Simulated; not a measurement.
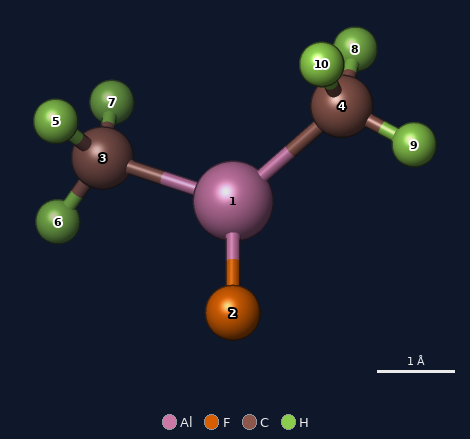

**Figure 1.** The starting structure (ball-and-stick view, seen at a tilt; atoms are numbered from 1 in the order of the input). Sticks mark near contacts. Bond lengths as drawn: Al–C 1.96 Å, Al–F 1.68 Å and C–H 1.09 to 1.10 Å.

Geometry relaxation, with input and output: C2H6AlF

- system: C2H6AlF
- method: RKS PBE0-D4/def2-TZVP

Figures and captions count atoms from 1; the log counts them from 0 in places.

## Input
```yaml
crystal:
  periodic: [false, false, false]
  atoms:
    - {symbol: Al, position_ang: [0.462999, 0.123247, -0.155009]}
    - {symbol: F, position_ang: [1.527798, 1.398469, 0.087951]}
    - {symbol: C, position_ang: [-0.503735, 0.130361, -1.855065]}
    - {symbol: C, position_ang: [0.835237, -1.504828, 0.862504]}
    - {symbol: H, position_ang: [0.117575, -0.289089, -2.653942]}
    - {symbol: H, position_ang: [-0.787108, 1.137872, -2.174371]}
    - {symbol: H, position_ang: [-1.414026, -0.476506, -1.813929]}
    - {symbol: H, position_ang: [-0.046341, -2.148291, 0.948118]}
    - {symbol: H, position_ang: [1.197126, -1.296265, 1.873912]}
    - {symbol: H, position_ang: [1.611379, -2.099069, 0.367910]}
basis:
  gaussian: {orbitals: def2-TZVP}
hamiltonian: {xc: pbe0, dispersion: d4}
relax: {f_tol: 0.005, max_steps: 200}
```

Hardware: 8 threads of Arm Neoverse V1, 23 GiB of memory available, shared host.

Launch command:
```bash
dft run in.yaml --threads 8 --pin off --events-out ev --progress --plain --max-ram 19148MiB
```

## What the program printed
```
Functional definition: PBE0
  name "PBE0"
  cite "Adamo & Barone, J. Chem. Phys. 110, 6158 (1999) doi:10.1063/1.478522"
  cite "Perdew, Burke & Ernzerhof, Phys. Rev. Lett. 77, 3865 (1996) doi:10.1103/PhysRevLett.77.3865"
  parent pbe
  parameter a = 0.25
  parameter kappa = 0.804
  parameter beta = 0.06672455060314922
  exchange = (1 - a)*pbe_x(kappa = kappa, mu = beta*pi^2/3) + a*exact_x
  correlation = pbe_c(beta = beta)
1059 factors; their error is unknown
mean field evaluation 1: about -11469.7886 eV, gradient 7.7e1 eV
mean field evaluation 2: about -11464.2926 eV, gradient 9.1e1 eV
mean field evaluation 4: about -11481.9738 eV, gradient 4.6e0 eV
mean field evaluation 8: about -11482.0256 eV, gradient 4.0e-2 eV
mean field -11482.02557731 eV, -421.9566571696 hartree, gradient 1.2e-5 eV, S^2 0.000000; 0 other end points of the search recorded, 0 dependent functions left out
the calculation of the forces begins
reference -11482.02560990 eV, -421.9566583674 hartree; 20, 20 occupied and 146, 146 virtual orbitals, 1059 factors
relax step   1: F+E_penalty+E_count = -11482.14721046 eV  Δ(F+E_penalty+E_count) = +0.000e0 eV  max|allowed force component| = 1.086e0 eV/Å  Δτ_max = 0.0000 Å  (26 SCF iters, accepted)
these checks for a lower state are left out or cut short: starts, cluster_reference, orbital_swaps, neighbouring_geometries, increment
1059 factors; their error is unknown
mean field evaluation 16: about -11481.8298 eV, gradient 1.1e1 eV
mean field -11482.10237323 eV, -421.9594793678 hartree, gradient 1.0e-5 eV, S^2 0.000000; 0 other end points of the search recorded, 0 dependent functions left out
the calculation of the forces begins
reference -11482.10240603 eV, -421.9594805729 hartree; 20, 20 occupied and 146, 146 virtual orbitals, 1059 factors
relax step   2: F+E_penalty+E_count = -11482.22306441 eV  Δ(F+E_penalty+E_count) = -7.585e-2 eV  max|allowed force component| = 8.208e-1 eV/Å  Δτ_max = 0.1967 Å  (35 SCF iters, accepted)
these checks for a lower state are left out or cut short: starts, cluster_reference, orbital_swaps, neighbouring_geometries, increment
1059 factors; their error is unknown
mean field -11482.12771188 eV, -421.9604105458 hartree, gradient 8.8e-6 eV, S^2 0.000000; 0 other end points of the search recorded, 0 dependent functions left out
the calculation of the forces begins
reference -11482.12774466 eV, -421.9604117507 hartree; 20, 20 occupied and 146, 146 virtual orbitals, 1059 factors
relax step   3: F+E_penalty+E_count = -11482.24878761 eV  Δ(F+E_penalty+E_count) = -2.572e-2 eV  max|allowed force component| = 4.783e-1 eV/Å  Δτ_max = 0.0367 Å  (30 SCF iters, accepted)
these checks for a lower state are left out or cut short: starts, cluster_reference, orbital_swaps, neighbouring_geometries, increment
1059 factors; their error is unknown
mean field evaluation 32: about -11482.1226 eV, gradient 3.8e-2 eV
mean field -11482.13717233 eV, -421.9607582112 hartree, gradient 6.0e-6 eV, S^2 0.000000; 0 other end points of the search recorded, 0 dependent functions left out
the calculation of the forces begins
reference -11482.13720511 eV, -421.9607594157 hartree; 20, 20 occupied and 146, 146 virtual orbitals, 1059 factors
relax step   4: F+E_penalty+E_count = -11482.25860987 eV  Δ(F+E_penalty+E_count) = -9.822e-3 eV  max|allowed force component| = 1.876e-1 eV/Å  Δτ_max = 0.0549 Å  (29 SCF iters, accepted)
these checks for a lower state are left out or cut short: starts, cluster_reference, orbital_swaps, neighbouring_geometries, increment
1059 factors; their error is unknown
mean field -11482.13913076 eV, -421.9608301820 hartree, gradient 9.8e-6 eV, S^2 0.000000; 0 other end points of the search recorded, 0 dependent functions left out
the calculation of the forces begins
reference -11482.13916351 eV, -421.9608313856 hartree; 20, 20 occupied and 146, 146 virtual orbitals, 1059 factors
relax step   5: F+E_penalty+E_count = -11482.26066950 eV  Δ(F+E_penalty+E_count) = -2.060e-3 eV  max|allowed force component| = 2.231e-2 eV/Å  Δτ_max = 0.0148 Å  (30 SCF iters, accepted)
these checks for a lower state are left out or cut short: starts, cluster_reference, orbital_swaps, neighbouring_geometries, increment
1059 factors; their error is unknown
mean field -11482.13933027 eV, -421.9608375140 hartree, gradient 2.6e-5 eV, S^2 0.000000; 0 other end points of the search recorded, 0 dependent functions left out
the calculation of the forces begins
reference -11482.13936303 eV, -421.9608387177 hartree; 20, 20 occupied and 146, 146 virtual orbitals, 1059 factors
relax step   6: F+E_penalty+E_count = -11482.26080051 eV  Δ(F+E_penalty+E_count) = -1.310e-4 eV  max|allowed force component| = 1.210e-2 eV/Å  Δτ_max = 0.0034 Å  (22 SCF iters, accepted)
these checks for a lower state are left out or cut short: starts, cluster_reference, orbital_swaps, neighbouring_geometries, increment
1059 factors; their error is unknown
mean field -11482.13937120 eV, -421.9608390181 hartree, gradient 2.4e-5 eV, S^2 0.000000; 0 other end points of the search recorded, 0 dependent functions left out
the calculation of the forces begins
reference -11482.13940396 eV, -421.9608402218 hartree; 20, 20 occupied and 146, 146 virtual orbitals, 1059 factors
relax step   7: F+E_penalty+E_count = -11482.26081766 eV  Δ(F+E_penalty+E_count) = -1.714e-5 eV  max|allowed force component| = 2.177e-3 eV/Å  Δτ_max = 0.0026 Å  (21 SCF iters, accepted)
1059 factors; their error is unknown
mean field evaluation 64: about -11482.1250 eV, gradient 2.7e-1 eV
```

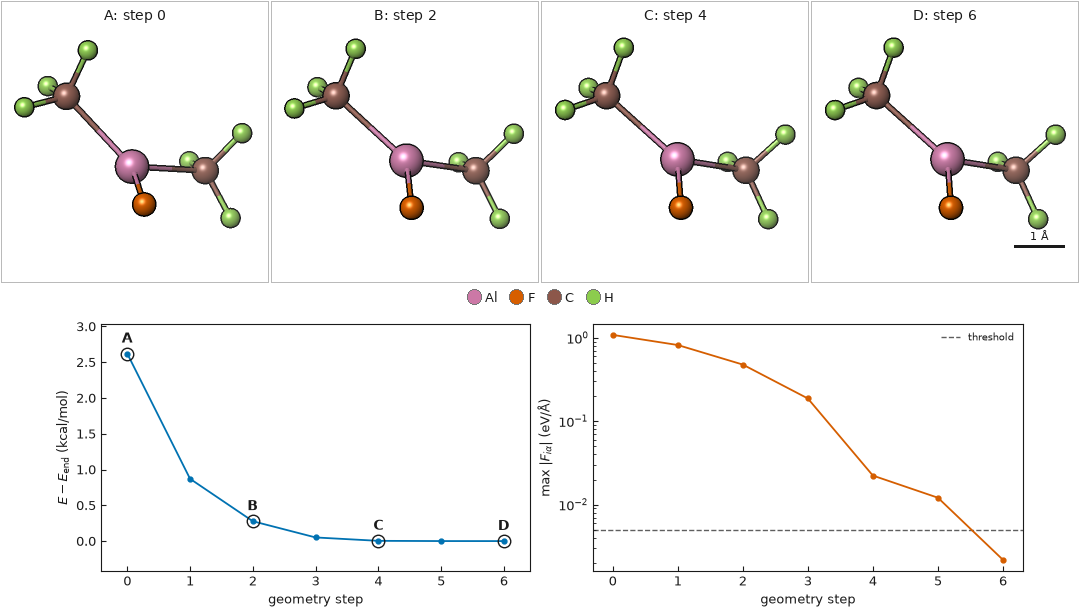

**Figure 2.** Frames of the relaxation (ball-and-stick view, seen at a tilt) above the curves, on which the letters mark them (the first geometry is step 0 here and step 1 in the log).

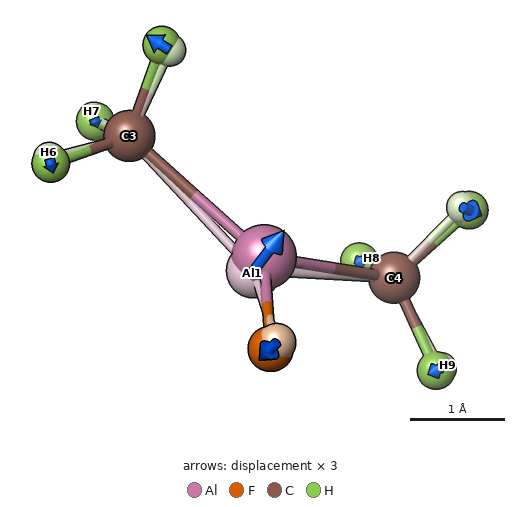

**Figure 3.** Start (faint) and end (solid) with the displacements as blue arrows, magnified 3 times (ball-and-stick view, seen at a tilt). The two geometries are laid on each other by the best rigid fit. The atom that moves furthest after the best rigid fit is Al1 (0.20 Å). Largest moves by element: Al 0.20 Å, F 0.11 Å, H 0.10 Å, C 0.02 Å. Among the contacts that change: Al1–F2 1.679 → 1.659 Å, Al1–C3 1.956 → 1.943 Å. Among the angles that change: C3–Al1–C4 123.3° → 126.0°. The energy falls by 2.62 kcal/mol in 6 geometry steps. The largest force component goes from 1.1 to 0.0022 eV/Å. (Atoms are counted from 1 in the order of the input.)

```
mean field -11482.13937120 eV, -421.9608390181 hartree, gradient 2.6e-5 eV, S^2 0.000000; 1 other end points of the search recorded, 0 dependent functions left out
the calculation of the forces begins
reference -11482.13940396 eV, -421.9608402218 hartree; 20, 20 occupied and 146, 146 virtual orbitals, 1059 factors
Total energy: -11482.26085041 eV, -421.9653032967 hartree
Atom 0 at     0.602536     0.044647    -0.271113 Å, force    -0.000037    -0.000634    -0.000430 eV/Å
Atom 1 at     1.431731     1.418897     0.147560 Å, force     0.000284     0.000153     0.000001 eV/Å
Atom 2 at    -0.494647     0.130623    -1.872003 Å, force     0.001023    -0.001568    -0.002112 eV/Å
Atom 3 at     0.852260    -1.514181     0.861022 Å, force     0.001425    -0.002177    -0.001409 eV/Å
Atom 4 at     0.054431    -0.267897    -2.732601 Å, force    -0.000677     0.001250     0.001354 eV/Å
Atom 5 at    -0.779604     1.155940    -2.119218 Å, force    -0.000473     0.000151     0.000435 eV/Å
Atom 6 at    -1.405054    -0.467829    -1.776312 Å, force     0.000093     0.000299     0.000762 eV/Å
Atom 7 at    -0.059325    -2.113319     0.939283 Å, force    -0.000266     0.000752    -0.000013 eV/Å
Atom 8 at     1.174066    -1.241417     1.868832 Å, force    -0.000558     0.000290     0.000328 eV/Å
Atom 9 at     1.624508    -2.169562     0.442630 Å, force    -0.000817     0.001484     0.001083 eV/Å
Dipole moment:    -0.196316    -0.327174    -0.100212 e Å
```

## Trajectory as extended XYZ (Å, eV, eV/Å), 7 frames, from step=1 to step=7
```
10
Properties=species:S:1:pos:R:3:forces:R:3 step=1 energy=-11482.14721
Al    0.4630    0.1232   -0.1550    1.0858  -0.1884  -0.6490
F     1.5278    1.3985    0.0880   -0.5406  -0.2565   0.1119
C    -0.5037    0.1304   -1.8551   -0.3623   0.2114   0.2449
C     0.8352   -1.5048    0.8625   -0.3252   0.1649   0.3209
H     0.1176   -0.2891   -2.6539    0.1233  -0.0262   0.1309
H    -0.7871    1.1379   -2.1744   -0.0027  -0.0353   0.0084
H    -1.4140   -0.4765   -1.8139    0.0134   0.0186  -0.0252
H    -0.0463   -2.1483    0.9481    0.0311  -0.0024   0.0116
H     1.1971   -1.2963    1.8739   -0.0196  -0.0148  -0.0275
H     1.6114   -2.0991    0.3679   -0.0031   0.1286  -0.1269
10
Properties=species:S:1:pos:R:3:forces:R:3 step=2 energy=-11482.22306
Al    0.6011    0.0442   -0.2706    0.1421   0.7902   0.4050
F     1.4602    1.4470    0.1504   -0.4503  -0.8208  -0.2722
C    -0.5145    0.1391   -1.8737    0.1268  -0.0216   0.1394
C     0.8424   -1.5181    0.8802   -0.0053   0.1392  -0.1281
H     0.0838   -0.2807   -2.6896   -0.0705  -0.0125  -0.1438
H    -0.7935    1.1559   -2.1641    0.0872  -0.0386   0.0686
H    -1.4282   -0.4599   -1.8037    0.0927  -0.0122   0.0361
H    -0.0564   -2.1369    0.9669    0.0382   0.0537  -0.0742
H     1.1930   -1.2807    1.8886    0.0045   0.0636  -0.1006
H     1.6129   -2.1340    0.4037    0.0345  -0.1411   0.0697
10
Properties=species:S:1:pos:R:3:forces:R:3 step=3 energy=-11482.24879
Al    0.5749    0.0583   -0.2492    0.2763   0.3926   0.0998
F     1.4593    1.4337    0.1428   -0.3332  -0.4783  -0.1238
C    -0.5065    0.1345   -1.8702    0.0249   0.0166   0.1086
C     0.8442   -1.5150    0.8709   -0.0433   0.0993  -0.0295
H     0.0822   -0.2831   -2.6950   -0.0258  -0.0061  -0.0416
H    -0.7838    1.1527   -2.1549    0.0366  -0.0189   0.0312
H    -1.4202   -0.4628   -1.7968    0.0395  -0.0057   0.0090
H    -0.0561   -2.1305    0.9581    0.0201   0.0179  -0.0305
H     1.1929   -1.2718    1.8780   -0.0005   0.0271  -0.0449
H     1.6142   -2.1400    0.4043    0.0054  -0.0445   0.0217
10
Properties=species:S:1:pos:R:3:forces:R:3 step=4 energy=-11482.25861
Al    0.6034    0.0458   -0.2708    0.0346   0.0589   0.0176
F     1.4226    1.4255    0.1557   -0.0223  -0.0398  -0.0125
C    -0.4884    0.1294   -1.8703   -0.1876   0.0389  -0.1410
C     0.8550   -1.5112    0.8560   -0.0288  -0.1556   0.1798
H     0.0494   -0.2720   -2.7373    0.0202  -0.0001   0.0346
H    -0.7768    1.1544   -2.1253    0.0549  -0.0392   0.0363
H    -1.4092   -0.4593   -1.7808    0.0900   0.0107   0.0346
H    -0.0568   -2.1130    0.9502    0.0456   0.0655  -0.0558
H     1.1800   -1.2460    1.8674    0.0016   0.0267  -0.0726
H     1.6217   -2.1777    0.4434   -0.0083   0.0341  -0.0210
10
Properties=species:S:1:pos:R:3:forces:R:3 step=5 energy=-11482.26067
Al    0.6002    0.0441   -0.2703    0.0106   0.0217   0.0079
F     1.4310    1.4172    0.1468    0.0104   0.0181   0.0060
C    -0.4941    0.1306   -1.8701   -0.0131  -0.0092  -0.0164
C     0.8514   -1.5126    0.8602   -0.0026  -0.0223   0.0051
H     0.0573   -0.2700   -2.7279    0.0004  -0.0009  -0.0118
H    -0.7786    1.1550   -2.1199   -0.0008   0.0105  -0.0018
H    -1.4043   -0.4678   -1.7752   -0.0094  -0.0054  -0.0020
H    -0.0596   -2.1120    0.9387   -0.0071  -0.0078   0.0021
H     1.1750   -1.2423    1.8677    0.0044   0.0043   0.0086
H     1.6227   -2.1663    0.4381    0.0072  -0.0090   0.0022
10
Properties=species:S:1:pos:R:3:forces:R:3 step=6 energy=-11482.26080
Al    0.6014    0.0448   -0.2704    0.0055   0.0091   0.0026
F     1.4314    1.4187    0.1476    0.0003   0.0012   0.0007
C    -0.4945    0.1307   -1.8713   -0.0049  -0.0053  -0.0096
C     0.8519   -1.5136    0.8608    0.0005  -0.0121   0.0013
H     0.0556   -0.2691   -2.7307   -0.0011   0.0017  -0.0005
H    -0.7790    1.1556   -2.1201    0.0001   0.0031   0.0003
H    -1.4052   -0.4675   -1.7765   -0.0005  -0.0005   0.0012
H    -0.0593   -2.1132    0.9398   -0.0012   0.0004  -0.0004
H     1.1750   -1.2421    1.8685    0.0010   0.0022   0.0022
H     1.6236   -2.1684    0.4405    0.0002   0.0002   0.0021
10
Properties=species:S:1:pos:R:3:forces:R:3 step=7 energy=-11482.26082
Al    0.6025    0.0446   -0.2711    0.0000  -0.0006  -0.0004
F     1.4317    1.4189    0.1476    0.0003   0.0002   0.0000
C    -0.4946    0.1306   -1.8720    0.0010  -0.0016  -0.0021
C     0.8523   -1.5142    0.8610    0.0014  -0.0022  -0.0014
H     0.0544   -0.2679   -2.7326   -0.0007   0.0013   0.0014
H    -0.7796    1.1559   -2.1192   -0.0005   0.0002   0.0004
H    -1.4051   -0.4678   -1.7763    0.0001   0.0003   0.0008
H    -0.0593   -2.1133    0.9393   -0.0003   0.0008   0.0000
H     1.1741   -1.2414    1.8688   -0.0006   0.0003   0.0003
H     1.6245   -2.1696    0.4426   -0.0008   0.0015   0.0011
```

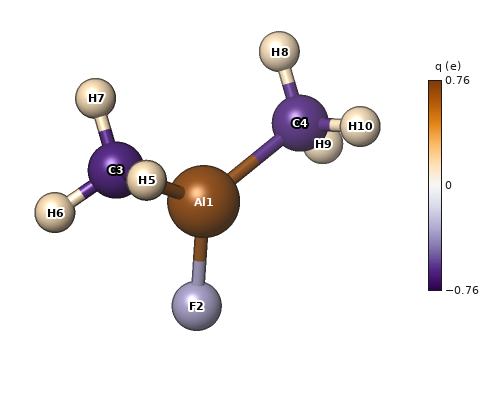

**Figure 4.** Mulliken charges, as the colour of each atom (ball-and-stick view, seen at a tilt; atoms are numbered from 1 in the order of the input). By element: Al +0.72, F −0.36, C −0.62 and H +0.14 to +0.15 e.

## Key numbers

```csv
quantity,value
outcome,converged
total energy,−11482.2609 eV
mean-field energy,−11482.1394 eV
dispersion energy,−0.1214 eV
SCF solution under orbital rotations,stable
largest force (length of the vector) at the end,0.003 eV/Å
dipole moment,1.89 D
wall time,9 s (CPU time 60 s)
peak memory,0.61 GiB
```
